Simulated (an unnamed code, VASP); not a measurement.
# AlN: VASP beside the unnamed code

One calculation is typed for both programs; each brings its own data sets and cutoff. How far apart do they land? The cell is a member of a volume series, scaled by 0.985 from a relaxed one, so a pressure remains.

Method: plane waves, with VASP 6.6.1 beside it; single point at LDA, in the unnamed code.

## 1. The structure

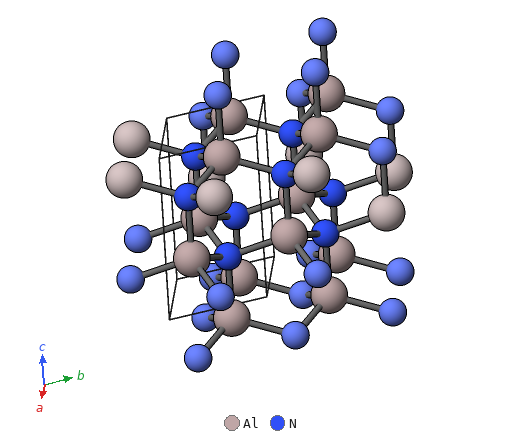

The starting structure, seen slightly off an axis (aluminium light grey, nitrogen blue). 2×2×1 cells are drawn. Some periodic images of atoms are drawn too.

## 2. The unnamed code: single point, LDA

The unnamed code runs on its default PAW (the set named soft_2) files.

A single point gives forces, pressure and levels at one fixed geometry, so differences don't come from the geometry; what else differs is listed under the comparison.

The input, input.yaml:

```yaml
crystal:
  lattice:
    - [3.0760769, 0.0, 0.0]
    - [-1.53803845, 2.66396074, 0.0]
    - [0.0, 0.0, 4.92328036]
  atoms:
    - { symbol: Al, position: [0.66666667, 0.33333333, 0.50001388] }
    - { symbol: Al, position: [0.33333333, 0.66666667, 1.388e-05] }
    - { symbol: "N", position: [0.66666667, 0.33333333, 0.88198612] }
    - { symbol: "N", position: [0.33333333, 0.66666667, 0.38198612] }
hamiltonian:
  xc: lda
  pseudopotentials: { kind: paw }
kpoints:
  mp_grid: { grid: [9, 9, 4] }
scf:
  occupations: { method: gaussian, width: 0.03 }
  n_extra_bands: 5
output:
  forces: true
  stress: true
  eigenvalues: true
```

The run is started by

```console
$ dft run input.yaml --threads 2 --pin off --max-ram 4608MiB --backend cpu --events-out ev --progress --plain --runs-dir out
```

Numbers of over 12 decimals in the logs are rounded to 6 here.

What it wrote:

```text
scf.n_extra_bands = 5 over 8 filled bands (N_el = 16.0): the run solves 13 bands
Engine: dft, aarch64-unknown-linux-gnu
Pseudopotentials: kind: paw
Pseudopotential: Al, paw, valence charge 3, recommended cutoff 420 eV (normal), Al.paw
Pseudopotential: N, paw, valence charge 5, recommended cutoff 420 eV (normal), N.paw
Functional definition: SPW92
  exchange = slater_x
  correlation = pw_c
Crystal: 4 atoms, lattice volume = 40.344 Å³
Basis set: ecut = 420 eV, 785 PW (Γ)
Bands: 13, of which v1, the nominal top of the filled ones, is band 8 counted from 1 (7 counted from 0)
Symmetry: 12 space group operations
Space group: P63mc (ITA 186), of the structure as read, at distance tolerance 3.4e-5 Å
k-points: 36 of 324 (time reversal used)
Non-local potential: Al, projectors of the file, l = 0: 2, l = 1: 2, l = 2: 1
Non-local potential: N, projectors of the file, l = 0: 2, l = 1: 2, l = 2: 1
PAW form: soft (Blöchl's): semilocal exchange-correlation on the pseudo side does not see the compensation charge
PAW frozen core: Al, regenerated for the run's functional, and the local potential with it (the file was generated under x = pbe(κ = 0.804, μ = 0.219515), c = pbe(β = 0.066725))
PAW frozen core: N, regenerated for the run's functional, and the local potential with it (the file was generated under x = pbe(κ = 0.804, μ = 0.219515), c = pbe(β = 0.066725))
PAW one-centre angular grid: Al, 110 points (default); XC on 64 Gauss nodes
PAW one-centre angular grid: N, 110 points (default); XC on 64 Gauss nodes
Initial density: superposition of atomic densities (neutral atoms: chi_scale 0, normalization atom), corrected by the library's trained network
Initial wavefunctions: pseudopotential atomic-orbital guess
Functional: x = slater, c = lda
SCF iter   1: F=—  HF=-1779.722997 eV  |F-HF|=—  |Δ(HF+E_count)|=         —  Δρ=9.49e-3  dr2=4.11e-2  ethr=1.77e-3  ⟨swp⟩=6.0  Hψ=3079  notcnv=0
preconditioner: auto → none  [insulator: Δε(μ)=4.450 eV  Ē_g=13.853 eV  σ=0.030 eV  W_gap=1.00  n_scr=2 (ndim 8)  ℏωp=23.4 eV  f_vac=0.000  D(μ)=0.00/eV (n_scr^D=0)  ε∞_Penn≈3.8]
SCF iter   2: F=—  HF=-1779.710816 eV  |F-HF|=—  |Δ(HF+E_count)|=   1.22e-2  Δρ=2.65e-3  dr2=2.00e-3  ethr=2.57e-4  ⟨swp⟩=2.5  Hψ=982  notcnv=0  defer=33
SCF iter   3: F=—  HF=-1779.710131 eV  |F-HF|=—  |Δ(HF+E_count)|=   6.84e-4  Δρ=7.82e-4  dr2=9.96e-5  ethr=1.25e-5  ⟨swp⟩=2.1  Hψ=676  notcnv=0  defer=36
SCF iter   4: F=—  HF=-1779.710086 eV  |F-HF|=—  |Δ(HF+E_count)|=   4.53e-5  Δρ=2.91e-5  dr2=2.61e-7  ethr=6.22e-7  ⟨swp⟩=2.0  Hψ=677  notcnv=0  defer=36
iter 5 did not close the SCF: its close was put off for the readings that it lacked (scf_convergence_deferred on its scf_iter line)
SCF iter   5: F=-1779.710086 eV  HF=-1779.710086 eV  |F-HF|=2.48e-9  |Δ(HF+E_count)|=   3.26e-8  Δρ=4.60e-6  dr2=4.43e-9  ethr=1.63e-9  ⟨swp⟩=2.1  Hψ=702  notcnv=0  defer=36
SCF iter   6: F=-1779.710086 eV  HF=-1779.710086 eV  |F-HF|=1.09e-11  |Δ(HF+E_count)|=  6.33e-10  Δρ=3.59e-7  dr2=2.86e-11  ethr=2.77e-11  ⟨swp⟩=5.5  Hψ=2211  notcnv=0
SCF 1 converged in 6 iterations: F = -1779.710086 eV  dr2 = 2.86e-11
  greatest PAW one-centre occupation: 0.783 electrons in one spin orbital (limit 2), on the N atom at site 3 (counted from 0), in its partial waves of l = 0
SCF converged after 6 iterations
Free energy (F): -1779.710086 eV
Harris-Foulkes:  -1779.710086 eV  (|F-HF|=1.09e-11)
Internal energy: -1779.710086 eV  (E = F + TS)
E sigma→0 (E₀):  -1779.710086 eV
Fermi energy:    9.498583 eV
--- Per-component energies (eV) ---
  E_band       = 31.204717
  E_kinetic    = 320.656150
  E_local      = -443.025570  (includes V_loc(G=0)·N_el)
  E_nonlocal   = 115.540016
  E_hartree    = 151.987834
  E_xc         = -202.012049
  E_vxc        = -216.198693  (∫ρ·V_xc dr)
  E_paw        = -1124.411229  (= ΣΔE_a)
  E_vpaw       = -49.743012  (= ΣTr[D̂ρ^β])
  E_aug_tail   = 0.000181  (compensation charges beyond the density's cutoff)
  E_ewald      = -598.716940
  E_core_change = 0.271521  (= ΣΔE_core)
  E_smearing   = -0.000000  (= −TS)
  E_closure    = 0.000000  (closes the sum)
  Σ components = -1779.710086   (vs F -1779.710086, Δ=0.00e0)
--- Forces (eV/Å), atoms counted from 1 ---
  atom   1  Al     0.00000000     0.00000000    -0.00526201
  atom   2  Al     0.00000000    -0.00000000    -0.00526201
  atom   3  N     -0.00000000    -0.00000000     0.00526247
  atom   4  N      0.00000000     0.00000000     0.00526247
  max |Σ_I F_I| component: 9.15e-7 eV/Å
--- Stress (GPa, compression-positive) ---
        2.714062       0.000000       0.000000
        0.000000       2.714062       0.000000
        0.000000       0.000000       2.508451
  P = ⅓ Tr σ = 2.6455 GPa (26.455 kbar)
--- Band table (eV; the first three rows and the last of 36) ---
  k-point 0: bands = [... 4 lower, 6.3433, 7.0043, 7.0043, 7.2349, 11.7623, 14.0806, 17.9918, 18.4355, ... 1 higher]
  k-point 1: bands = [... 4 lower, 6.4353, 6.4353, 6.9024, 6.9024, 12.6877, 14.2180, 17.6457, 18.4032, ... 1 higher]
  k-point 2: bands = [... 4 lower, 6.6632, 6.6632, 6.6632, 6.6632, 13.9508, 13.9508, 17.6715, 17.6715, ... 1 higher]
  k-point 35: bands = [... 4 lower, 3.2063, 3.2063, 6.4261, 6.4261, 14.6364, 14.6364, 15.1422, 15.1422, ... 1 higher]
```

It took 2.8 s on 2 threads of Arm Neoverse N1, shared host; peak memory 0.28 GiB.

The column dr2 measures how far the density is from self-consistency, as an energy; F and HF (Harris–Foulkes) agree once it is small.

The run ends at a pressure of 2.65 GPa, with forces up to 0.0053 eV/Å.

## 3. VASP: single point, LDA

The same cell, functional (in two slightly different forms), mesh and smearing now go to VASP, with its own data sets and cutoff.

Lines of VASP's logs that name or quote its potential files are left out.

The input asks for a relaxation, which ended at its first step since no free force or stress exceeded the threshold; so it serves as a single point.

The input, INCAR:

```
SYSTEM = AlN
PREC = Accurate
ENCUT = 560
EDIFF = 1E-06
NELM = 100
ISMEAR = 0
SIGMA = 0.03
LREAL = .FALSE.
ALGO = Normal
GGA = CA
NBANDS = 14
LORBIT = 11
LWAVE = .FALSE.
LCHARG = .FALSE.
KPAR = 8
IBRION = 2
NSW = 30
ISIF = 4
EDIFFG = -0.01
```

The input, POSCAR:

```
AlN
1.0
    3.0760769012      0.0000000000      0.0000000000
   -1.5380384506      2.6639607405      0.0000000000
    0.0000000000      0.0000000000      4.9232803602
Al N
2 2
Direct
    0.6666666667      0.3333333333      0.5000138758
    0.3333333333      0.6666666667      0.0000138758
    0.6666666667      0.3333333333      0.8819861242
    0.3333333333      0.6666666667      0.3819861242
```

The input, KPOINTS:

```
Automatic mesh
0
Gamma
9 9 4
0 0 0
```

PAW data sets: Al and N (LDA family, release 64).

The run is started by

```console
$ mpirun -np 8 vasp_std
```

What it wrote:

```text
[banner, memory and clock lines left out]
running    8 mpi-ranks, on    1 nodes
 distrk:  each k-point on    1 cores,    8 groups
 distr:  one band on    1 cores,    1 groups

 POSCAR found type information on POSCAR AlN
 POSCAR found :  2 types and       4 ions
|                                                                             |
|           W    W    AA    RRRRR   N    N  II  N    N   GGGG   !!!           |
|           W    W   A  A   R    R  NN   N  II  NN   N  G    G  !!!           |
|           W    W  A    A  R    R  N N  N  II  N N  N  G       !!!           |
|           W WW W  AAAAAA  RRRRR   N  N N  II  N  N N  G  GGG   !            |
|           WW  WW  A    A  R   R   N   NN  II  N   NN  G    G                |
|           W    W  A    A  R    R  N    N  II  N    N   GGGG   !!!           |
|                                                                             |
|     For optimal performance we recommend to set                             |
|       NCORE = 2 up to number-of-cores-per-socket                            |
|     NCORE specifies how many cores store one orbital (NPAR=cpu/NCORE).      |
|     This setting can greatly improve the performance of VASP for DFT.       |
|     The default, NCORE=1 might be grossly inefficient on modern             |
|     multi-core architectures or massively parallel machines. Do your        |
|     Unfortunately you need to use the default for GW and RPA                |
|     calculations (for HF NCORE is supported but not extensively tested      |
|     yet).                                                                   |
|                                                                             |

 LDA part: xc-table for (Slater(with rela. corr.)+CA(PZ))
 , standard interpolation
 POSCAR, INCAR and KPOINTS ok, starting setup
 FFT: planning ... GRIDC
 FFT: planning ... GRID_SOFT
 FFT: planning ... GRID
 WAVECAR not read
 entering main loop
       N       E                     dE             d eps       ncg     rms          rms(c)
DAV:   1     0.437544451321E+02    0.43754E+02   -0.78421E+03  1008   0.109E+03
DAV:   2    -0.343629017640E+02   -0.78117E+02   -0.71426E+02  1326   0.201E+02
DAV:   3    -0.380148781400E+02   -0.36520E+01   -0.36380E+01  1368   0.452E+01
DAV:   4    -0.380367362149E+02   -0.21858E-01   -0.21856E-01  1092   0.418E+00
DAV:   5    -0.380369554068E+02   -0.21919E-03   -0.21918E-03  1374   0.410E-01    0.125E+01
DAV:   6    -0.329408696676E+02    0.50961E+01   -0.14130E+01  1158   0.277E+01    0.447E+00
DAV:   7    -0.328942759006E+02    0.46594E-01   -0.72601E-01  1200   0.553E+00    0.283E+00
DAV:   8    -0.328391686007E+02    0.55107E-01   -0.83149E-02  1158   0.257E+00    0.393E-01
DAV:   9    -0.328343195313E+02    0.48491E-02   -0.11556E-02  1320   0.765E-01    0.214E-01
DAV:  10    -0.328344834200E+02   -0.16389E-03   -0.77856E-04  1146   0.198E-01    0.105E-01
DAV:  11    -0.328344310472E+02    0.52373E-04   -0.11038E-04  1326   0.841E-02    0.199E-02
DAV:  12    -0.328344307143E+02    0.33297E-06   -0.21484E-06  1082   0.114E-02
   1 F= -.32834431E+02 E0= -.32834431E+02  d E =-.328344E+02
 curvature:   0.00 expect dE= 0.000E+00 dE for cont linesearch  0.000E+00
 trial: gam= 0.00000 g(F)=  0.663E-05 g(S)=  0.268E-04 ort = 0.000E+00 (trialstep = 0.100E+01)
 search vector abs. value=  0.334E-04
 reached required accuracy - stopping structural energy minimisation
```

From OUTCAR (step 3):

```text
ion  position               nearest neighbor table
   1  0.667  0.333  0.500-   4 1.87   4 1.87   4 1.87   3 1.88   2 3.04   2 3.04   2 3.04   2 3.04
                             2 3.04   2 3.04
   2  0.333  0.667  0.000-   3 1.87   3 1.87   3 1.87   4 1.88   1 3.04   1 3.04   1 3.04   1 3.04
                             1 3.04   1 3.04
   3  0.667  0.333  0.882-   2 1.87   2 1.87   2 1.87   1 1.88
   4  0.333  0.667  0.382-   1 1.87   1 1.87   1 1.87   2 1.88

  LATTYP: Found a hexagonal cell.
 ALAT       =     3.0760769012
 C/A-ratio  =     1.6005062677

 Subroutine GETGRP returns: Found 12 space group operations
 (whereof  6 operations were pure point group operations)

The static configuration has the point symmetry C_3v.
 The point group associated with its full space group is C_6v.

 Found     36 irreducible k-points:

   k-points           NKPTS =     36   k-points in BZ     NKDIM =     36   number of bands    NBANDS=     14

   dimension x,y,z NGX =    24 NGY =   24 NGZ =   40
   dimension x,y,z NGXF=    48 NGYF=   48 NGZF=   80

   ENCUT  =  560.0 eV  41.16 Ry    6.42 a.u.   5.94  5.94  9.50*2*pi/ulx,y,z

   NELECT =      16.0000    total number of electrons

 k-points in reciprocal lattice and weights: Automatic mesh
   0.00000000  0.00000000  0.00000000       0.003
   0.11111111  0.00000000  0.00000000       0.019
   0.22222222  0.00000000  0.00000000       0.019
   0.33333333  0.00000000  0.00000000       0.019
   0.44444444  0.00000000  0.00000000       0.019
   0.11111111  0.11111111  0.00000000       0.019
   0.22222222  0.11111111  0.00000000       0.037
   0.33333333  0.11111111  0.00000000       0.037
   0.44444444  0.11111111  0.00000000       0.019
[...]
0.33333333  0.22222222  0.50000000       0.037
   0.33333333  0.33333333  0.50000000       0.006

 average (electrostatic) potential at core
       1 -69.4791       2 -69.4791       3 -59.5203       4 -59.5203

 E-fermi :   6.3935

 k-point     1 :       0.0000    0.0000    0.0000
  band No.  band energies     occupation
    ...
      4       5.3409      2.00000
      5       5.3409      2.00000
      6       6.0049      2.00000
      7       6.0049      2.00000
      8       6.2360      2.00000
      9      10.7699      0.00000
     10      13.0744      0.00000
     11      16.9917      0.00000
     12      17.4221      0.00000
     13      17.4221      0.00000
    ...

 k-point     2 :       0.1111    0.0000    0.0000
  band No.  band energies     occupation
    ...
      4       4.6176      2.00000
      5       5.1344      2.00000
      6       5.3368      2.00000
      7       5.9795      2.00000
      8       6.1633      2.00000
      9      11.4278      0.00000
     10      13.6760      0.00000
     11      16.2721      0.00000
     12      16.4978      0.00000
     13      17.8858      0.00000
    ...

 k-point     3 :       0.2222    0.0000    0.0000
  band No.  band energies     occupation
    ...
      4       3.0733      2.00000
      5       4.0622      2.00000
      6       4.7132      2.00000
      7       5.8492      2.00000
      8       5.8926      2.00000
      9      12.4626      0.00000
     10      14.1044      0.00000
     11      14.6283      0.00000
     12      16.2098      0.00000
     13      18.0828      0.00000
    ...

  Total        0.8487995      0.8487995      0.7910899      0.0000000     -0.0000000      0.0000000
  in kB       33.7082453     33.7082453     31.4164318      0.0000000     -0.0000000      0.0000000
  external PRESSURE =      32.9443075 kB  Pullay stress =       0.0000000 kB

  energy-cutoff  :      560.00
  volume of cell :       40.34
      direct lattice vectors                 reciprocal lattice vectors
     3.076076901  0.000000000  0.000000000     0.325089402  0.187690454  0.000000000
    -1.538038451  2.663960740  0.000000000     0.000000000  0.375380907  0.000000000
     0.000000000  0.000000000  4.923280360     0.000000000  0.000000000  0.203116607

 POSITION                                       TOTAL-FORCE (eV/Angst)
 -----------------------------------------------------------------------------------
      1.53804      0.88799      2.46171        -0.000000      0.000000     -0.005861
     -0.00000      1.77597      0.00007         0.000000     -0.000000     -0.005861
      1.53804      0.88799      4.34226        -0.000000     -0.000000      0.005861
     -0.00000      1.77597      1.88062        -0.000000      0.000000      0.005861
 -----------------------------------------------------------------------------------
    total drift:                               -0.000000      0.000000     -0.000669

  FREE ENERGIE OF THE ION-ELECTRON SYSTEM (eV)
  ---------------------------------------------------
  free  energy   TOTEN  =       -32.8344307143 eV

  energy  without entropy=      -32.8344307143  energy(sigma->0) =      -32.83443071

 reached required accuracy - stopping structural energy minimisation

 total charge
# of ion       s       p       d       tot
------------------------------------------
    1        0.380   0.470   0.000   0.850
    2        0.380   0.470   0.000   0.850
    3        1.210   2.637   0.000   3.848
    4        1.210   2.637   0.000   3.848
--------------------------------------------------
tot          3.182   6.215   0.000   9.396

[... 3 further parts left out ...]
```

CONTCAR:

```
AlN
   1.00000000000000
     3.0760769012000000    0.0000000000000000    0.0000000000000000
    -1.5380384506000000    2.6639607404999999    0.0000000000000000
     0.0000000000000000    0.0000000000000000    4.9232803601999997
  Al              N
     2     2
Direct
     0.6666666667000030    0.3333333332999970    0.5000138758000006
     0.3333333332999970    0.6666666667000030    0.0000138758000006
     0.6666666667000030    0.3333333332999970    0.8819861241999973
     0.3333333332999970    0.6666666667000030    0.3819861241999973
```

## 4. Comparison

Known differences besides the PAW data sets themselves: the two LDA forms differ slightly; the cutoff is 420 eV in the unnamed code and 560 eV in VASP; the unnamed code makes its cores anew for this functional, VASP keeps those of its LDA data sets. Total energies have different zeros and are not compared.

Both answers:

| quantity | unnamed code | VASP | difference |
| --- | --- | --- | --- |
| pressure (GPa) | 2.65 | 3.29 | -0.65 |
| gap on the k mesh (eV) | 4.527 | 4.534 | -0.007 |

The unnamed code's pressure holds a Pulay correction of 0.67 GPa; VASP's holds none.

## 5. Further runs

An all-electron run, which needs no data sets, serves as referee.

| run | difference in gap on the k mesh (eV) |
| --- | --- |
| as above | -0.0065 |
| unnamed code's all-electron LAPW method | -0.0062 |

The further unnamed-code run took 37 s on 2 threads of Arm Neoverse N1, shared host.

## 6. VASP: single point, LDA

A single point gives forces, pressure and levels at one fixed geometry, so differences don't come from the geometry; what else differs is listed under the comparison. The cell compared in this pair holds 41.57 Å³, against 40.34 Å³ for the pair before.

The input asks for a relaxation, which ended at its first step since no free force or stress exceeded the threshold; so it serves as a single point.

INCAR is that of step 3.

The input, POSCAR:

```
AlN
1.0
    3.1069943186      0.0000000000      0.0000000000
   -1.5534971593      2.6907360094      0.0000000000
    0.0000000000      0.0000000000      4.9727638805
Al N
2 2
Direct
    0.6666666667      0.3333333333      0.5000138758
    0.3333333333      0.6666666667      0.0000138758
    0.6666666667      0.3333333333      0.8819861242
    0.3333333333      0.6666666667      0.3819861242
```

KPOINTS is that of step 3.

The run is started by

```console
$ mpirun -np 8 vasp_std
```

What it wrote:

```text
[banner, memory and clock lines left out]
running    8 mpi-ranks, on    1 nodes
[...]
[... a notice as in an earlier step ...]

 LDA part: xc-table for (Slater(with rela. corr.)+CA(PZ))
 , standard interpolation
 POSCAR, INCAR and KPOINTS ok, starting setup
[...]
entering main loop
       N       E                     dE             d eps       ncg     rms          rms(c)
DAV:   1     0.456934281147E+02    0.45693E+02   -0.77791E+03  1008   0.108E+03
DAV:   2    -0.341946333092E+02   -0.79888E+02   -0.73098E+02  1430   0.199E+02
DAV:   3    -0.378801948053E+02   -0.36856E+01   -0.36714E+01  1338   0.448E+01
DAV:   4    -0.379026699473E+02   -0.22475E-01   -0.22472E-01  1158   0.421E+00
[...]
DAV:  10    -0.328357106656E+02   -0.17826E-03   -0.88203E-04  1146   0.200E-01    0.106E-01
DAV:  11    -0.328356554290E+02    0.55237E-04   -0.12298E-04  1272   0.868E-02    0.207E-02
DAV:  12    -0.328356550534E+02    0.37563E-06   -0.26999E-06  1160   0.128E-02
   1 F= -.32835655E+02 E0= -.32835655E+02  d E =-.328357E+02
[...]
reached required accuracy - stopping structural energy minimisation
```

OUTCAR, selected parts (step 6):

```text
  Total       -0.8168568     -0.8168568     -0.7613974      0.0000000      0.0000000      0.0000000
  in kB      -31.4808976    -31.4808976    -29.3435471      0.0000000      0.0000000      0.0000000
  external PRESSURE =     -30.7684474 kB  Pullay stress =       0.0000000 kB

 POSITION                                       TOTAL-FORCE (eV/Angst)
 -----------------------------------------------------------------------------------
      1.55350      0.89691      2.48645        -0.000000      0.000000      0.006908
     -0.00000      1.79382      0.00007         0.000000     -0.000000      0.006908
      1.55350      0.89691      4.38591         0.000000     -0.000000     -0.006908
     -0.00000      1.79382      1.89953        -0.000000     -0.000000     -0.006908
 -----------------------------------------------------------------------------------
    total drift:                               -0.000000      0.000000     -0.000246

  FREE ENERGIE OF THE ION-ELECTRON SYSTEM (eV)
  ---------------------------------------------------
  free  energy   TOTEN  =       -32.8356550534 eV

  energy  without entropy=      -32.8356550534  energy(sigma->0) =      -32.83565505

[... 2 parts as in an earlier step ...]

[... 2 further parts left out ...]
[key lines of the parts left out:]
E-fermi :   6.1256
```

[end of part 1 of 2]

[Lines on the potential files, build, host, timing and source positions are cut from VASP's logs without a mark.]

[Logs are printed without paths, hosts, clocks, repeated set-up lines and the standing remarks that a program may print on its own settings, such as how far it seeks lower states.]

[Hosts, paths, dates, database ids (printed as entryN), source tags and the programs' standing remarks are cut or masked in the printed files.]
